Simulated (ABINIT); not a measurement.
# Electron bands of KCl

Sylvite (KCl) (space group Fm3̄m, No. 225), with a = 6.293 Å. The bands below were computed with PBE in ABINIT (a plane-wave cutoff of 898 eV). Dots are the computed points. Zero is the top of the valence band.

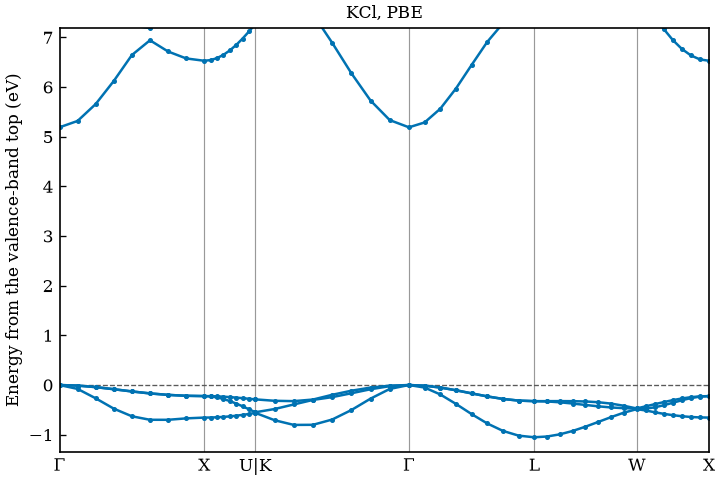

Both band edges lie at Γ on this path. The smallest gap on the path, 5.19 eV, is a vertical one to within 0.01 eV. The top valence bands (3 of them) reach down to −1.1 eV. PBE as a rule gives too small a gap, so the measured one is probably larger.

| point | highest filled (eV) | lowest empty (eV) | difference (eV) |
| --- | --- | --- | --- |
| Γ | 0.00 | 5.19 | 5.19 |
| X | −0.22 | 6.53 | 6.75 |
| U | −0.29 | 7.27 | 7.56 |
| K | −0.29 | 7.27 | 7.56 |
| L | −0.32 | 7.58 | 7.91 |
| W | −0.47 | 8.03 | 8.50 |

Some of these levels lie outside the frame of the plot.

Wall times in the study that this comes from, which may hold more runs than are used here (ABINIT, PBE, KCl, 2 atoms, cutoff 33 Ha), all on 4 MPI ranks of Arm Neoverse V1, shared host:

| run | k-mesh | wall time |
| --- | --- | --- |
| SCF | 6×6×6 | 11 s |
| bands | – | 21 s |

Each time is that of one step. Some steps read the files of earlier runs, which need not all be listed here.
